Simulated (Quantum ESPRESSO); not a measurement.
# Structure of ZrPt₃

ZrPt₃, hexagonal, space group P6₃/mmc (No. 194), a = 5.657 Å and c = 9.244 Å. This is the relaxed structure, by vdW-DF in Quantum ESPRESSO.

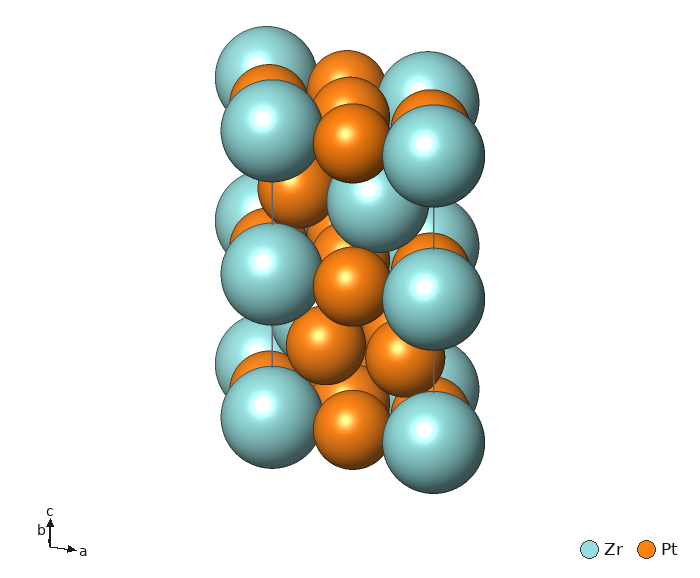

Balls are drawn so that nearest neighbours touch.

Of the 4 Zr atoms in the cell, 2 have twelve Pt neighbours, 2.83–2.85 Å away, at the corners of a cuboctahedron. The other 2 have twelve Pt neighbours, 2.83 Å away, at the corners of a regular anticuboctahedron. Of the 12 Pt atoms in the cell, 6 have four Zr neighbours, 2.83 Å away, in a flat square. The other 6 have four Zr neighbours, 2.83–2.85 Å away.

With 4 formula units in a cell of 256.2 Å³ the density is 17.54 g/cm³.

The run (Quantum ESPRESSO's pw.x, cell relaxation, vdW-DF-cx, ZrPt3, 16 atoms, k-mesh 6×6×2, cutoff 612.3 eV) took 20 min on 4 MPI ranks of Arm Neoverse V2, shared host.

[This study's Quantum ESPRESSO runs used version 7.5.]
